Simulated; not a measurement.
# Effective band structure of Zr2Al, part 2 of 2

Aim: the bands of Zr2Al unfolded onto the small cell's zone, to see what the superstructure does to them.

DFT, r2SCAN, plane-wave PAW, default files, scalar-relativistic.

So far: The starting structure; Unfolding onto the small cell.

## (2) Unfolding onto the small cell (continued)

Shapes are the site's partial DOS without matrix elements, which overweights lines from ligand s bands. Emission peaks, by row:

```
                line  energy (eV)  height (%)
          Zr L-beta2        -0.95         100
           Al K-beta       -27.65       10.49
           Al K-beta         -5.5       10.32
           Al K-beta         -1.5         100
Al K-beta, E along x       -27.65       10.86
Al K-beta, E along x        -5.55       8.708
Al K-beta, E along x        -1.85       93.77
Al K-beta, E along y       -27.65       10.86
Al K-beta, E along y        -5.55       8.708
Al K-beta, E along y        -1.85       93.77
Al K-beta, E along z        -27.6       9.805
Al K-beta, E along z        -5.45       13.59
Al K-beta, E along z        -1.35       126.9
             Al L2,3         -5.3         100
             Al L2,3        -3.05       9.755
             Al L2,3         -0.8       5.261
```

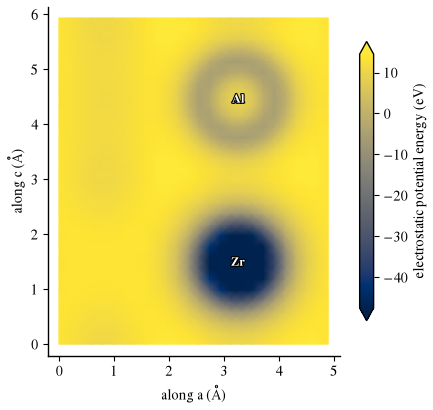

Electrostatic potential energy in the ac plane at fractional y = 0.333, with atoms of Zr and Al within 0.2 Å of it. With pseudopotentials it is smooth inside the atoms' cores, unlike the true potential.

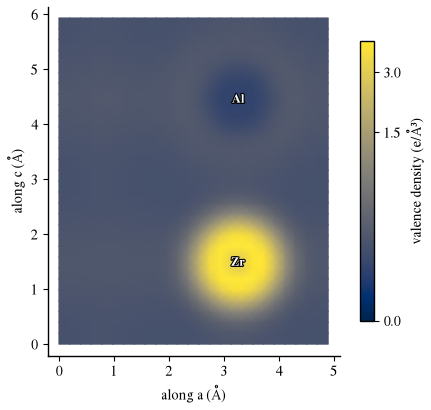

Valence density in the ac plane at fractional y = 0.333, with atoms of Zr and Al within 0.2 Å of it. It is the smooth field of the valence electrons, not physical close to the nuclei. The colour scale is stretched toward low values.

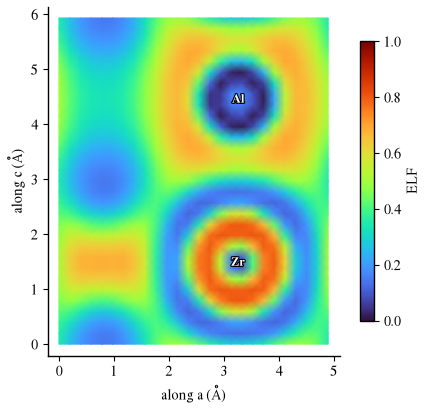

ELF in the ac plane at fractional y = 0.333, with atoms of Zr and Al within 0.2 Å of it. It is the smooth field of the valence electrons, not physical close to the nuclei.

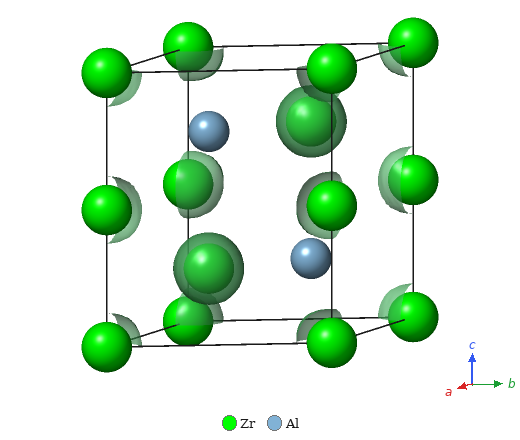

Surface of ELF = 0.74.

The spectra weight each projected shell by its atomic cross section (Dirac–Hartree–Slater) and angular factor, for unpolarised light with the analyser at 60° from the beam. Broadening, on top of any smearing of the DOS itself: a Gaussian of 0.45 eV and a Lorentzian of 0.2 eV plus 0 times the binding energy (full widths), Fermi edge at 300 K. Curves are cut 10 eV under the photon energy, above any shell that the free atom's threshold puts out of reach, or at the lower edge of the window: 11.2 eV at 21.2 eV, 29.6 eV at 60 eV, 29.6 eV at 1486.7 eV, 29.6 eV at 5414.7 eV and 29.6 eV at 8047.8 eV. A star in tables and legends marks shells that hold the states left over by the projection (0.6 % of the filled ones), a stand-in for orbitals that the files don't project on. Dipole terms alone, which is rough above 3 keV; no background, satellites or final-state effects.

How the area divides among the shells (%):

```
shell  21.2 eV  60 eV  1486.7 eV  5414.7 eV  8047.8 eV
Zr 5s      0.1    1.0        0.9        1.7        2.2
Zr 4p      0.0   73.3       86.7       93.9       94.4
Zr 4d     98.9   16.2       10.9        3.2        2.2
Al 3s      0.5    3.3        1.1        1.0        1.0
Al 3p      0.4    6.1        0.3        0.1        0.1
```

States with weight above 0.08 nearest the zero at Γ of the zone, within the window kept, -7.6 to 2.9 eV (levels that the program groups as degenerate share a row):

```
E (eV)  weight, total
 -4.69           0.32
 -2.84           0.81
 -2.67           0.11
 -1.65           0.97
 -1.32           0.16
 -1.05           1.38
 -0.61           1.17
  2.28           0.68
  2.48           0.84
  2.49           0.61
```

States with weight above 0.08 nearest the zero at M of the zone, within the window kept, -7.6 to 2.9 eV (levels that the program groups as degenerate share a row):

```csv
E (eV),"weight, total"
-1.96,0.63
-1.14,0.16
-0.81,0.32
-0.70,0.80
-0.38,0.74
-0.30,0.12
0.14,0.95
1.02,0.22
1.26,0.22
1.30,0.82
```

States with weight above 0.08 nearest the zero at K of the zone, within the window kept, -7.6 to 2.9 eV (levels that the program groups as degenerate share a row):

```csv
E (eV),"weight, total"
-1.20,0.33
-0.47,0.92
0.19,0.77
0.19,0.77
0.61,0.10
0.90,0.88
1.39,0.12
1.39,0.12
1.69,0.30
2.10,0.68
```

States with weight above 0.08 nearest the zero at A of the zone, within the window kept, -7.6 to 2.9 eV (levels that the program groups as degenerate share a row):

| E (eV) | weight, total |
| --- | --- |
| -7.64 | 0.10 |
| -4.69 | 0.68 |
| -2.84 | 1.19 |
| -2.67 | 0.89 |
| -1.32 | 1.84 |
| -1.05 | 0.62 |
| -0.61 | 0.83 |
| 2.28 | 1.32 |
| 2.48 | 0.16 |
| 2.49 | 0.39 |

At the Fermi level the DOS is 5.40 states/eV a cell, and on the broadened curves Zr 4d holds 85 % of the total there.

## (3) Summary of results

```
least gap of the main run, on its meshes and path                                                       : under 0.05 eV or none
weight of the stored levels near the edges (6 eV each way at most) held by levels of under half a state : 21 %, in 6.8 levels a point
strongest listed peak within 13 eV of the zero, at 1486.7 eV                                            : 0.5 eV binding, mostly Zr 4d
strongest listed peak within 13 eV of the zero, at 21.2 eV                                              : 0.5 eV binding, mostly Zr 4d
Zr 4d centre of the filled part                                                                         : -1.91 eV (3.2 states an atom)
```

What this shows: In Zr2Al, 43 % of the unfolded weight of the stored levels near the edges (6 eV each way at most) lies in levels of weight 0.8 or more, which follow one band of the small cell, and 21 % in levels under 0.5; close or degenerate levels can share a band's weight without a visible splitting, and the cell has no clear gap on its mesh. At 21.2 eV the valence spectrum has its highest listed peaks within 10.8 eV at 0.5 eV (Zr 4d) and 1.4 eV (Zr 4d). At 1486.7 eV the valence spectrum has its highest listed peaks within 13 eV at 0.5 eV (Zr 4d), 1.4 eV (Zr 4d) and 5.2 eV (Zr 4d), and the deeper Zr 4p line at 27.4 eV is higher still (without the spin–orbit splitting that a measurement shows). The shell named is the one with most of the intensity, cross sections included, not always the one with most states there. The structure comes from a computed Materials Project entry, not from a measurement. The small cell is a construct: the lattice that results if the sites told apart by the superstructure are taken as alike. No such crystal need exist. Point labels of the unfolded spectra are those of the small cell's ideal zone; band tables of other cells use their own zones, and a strained cell shifts the points a little. In an ordered cell, fractional weights come from the new period, which folds the small cell's bands onto each other and mixes them.

Run time: 25 s on 4 threads of Intel Xeon Platinum 8259CL at 2.50GHz (Skylake/Cascade Lake), shared host (SCF, states at listed k-points, bands and DOS, r2SCAN, Zr2Al, 6 atoms, k-mesh 12×12×6, cutoff 500 eV, dense mesh 12×12×8).

[Logs are printed without paths, hosts, clocks, repeated set-up lines and the standing remarks that a program may print on its own settings, such as how far it seeks lower states.]

[Hosts, paths, dates, database ids (printed as entryN), source tags and the programs' standing remarks are cut or masked in the printed files.]

[Maps of the electrostatic potential energy from the program leave out the sawtooth potential of an applied field or a dipole correction, so their vacuum need not be flat; work functions include it.]
